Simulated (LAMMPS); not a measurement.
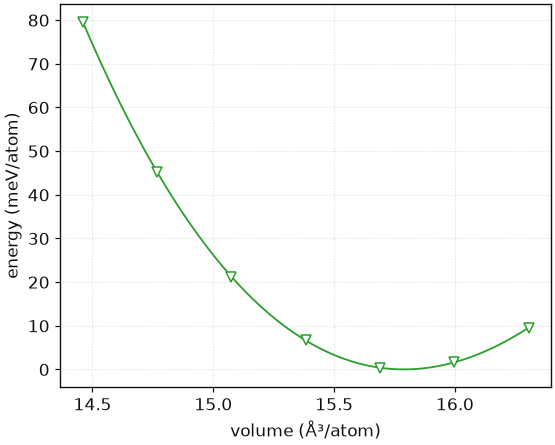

The picture above shows the energy against volume for NbRh, space group P4/mmm (No. 123).

Cell as given: a = 2.842 Å, b = 2.842 Å, c = 3.809 Å, α = 90.00°, β = 90.00°, γ = 90.00°; 2 atoms.

Method: interatomic potential or force field; energies at scaled volumes of the given cell, shape and fractions fixed unless a setting frees them, counted from the fit's minimum, third-order Birch-Murnaghan fit (LAMMPS 22 Jul 2025 update 4).

- method: MEAM
- potentials: library.meam

How stiff is the solid, and where is its volume at rest?

A third-order Birch–Murnaghan fit gives V0 = 15.79 Å³/atom, B0 = 193 GPa and B′ = 4.7.

Limits of the calculation: cross terms by mixing rule; shape and atomic fractions are frozen while scaling, which makes layered, chain and framework solids too stiff.

The LAMMPS run behind this took 0.08 s of wall time on one thread of Arm Neoverse V2. The command was `lmp -in in.lammps -log none -nocite`. The host was shared, so the time is rough.
